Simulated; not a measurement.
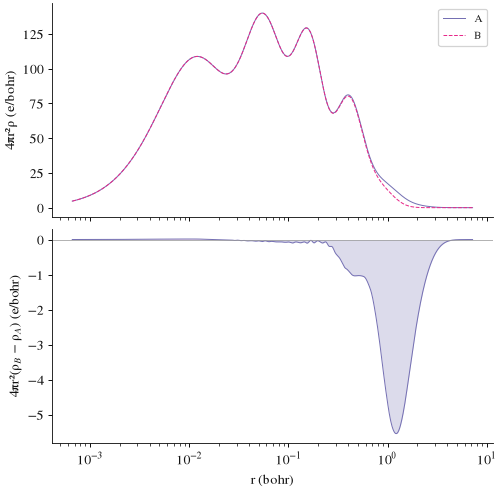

Two charge states of osmium were computed: Os¹¹⁺ in [Kr] 4d10 4f13 5s2 5p4 (4f5/2: 6, 4f7/2: 7, 5p1/2: 2, 5p3/2: 2); Os⁴⁺ in [Xe] 4f14 5d3 6s1 (5d3/2: 3). Method: Dirac Kohn-Sham, PBE, spin-unpolarised, spherical densities, finite nucleus; computed with the in-house radial solver.

The plot shows both radial densities and the radial density of run B less that of run A; on the logarithmic r axis, areas aren't charges.

**Which run is A and which is B? Where does the charge move?**

A is Os⁴⁺ in [Xe] 4f14 5d3 6s1 (5d3/2: 3); B is Os¹¹⁺ in [Kr] 4d10 4f13 5s2 5p4 (4f5/2: 6, 4f7/2: 7, 5p1/2: 2, 5p3/2: 2). B holds hardly more charge than A anywhere and 7.0 electrons fewer where it is negative (most at r = 1.2 bohr), a net change of −7. The energy of B less that of A is 892.0 eV.

Time and hardware: of two timed runs behind this, the shorter took 0.16 s of wall time and the longer 0.18 s, on one thread (processor not recorded).
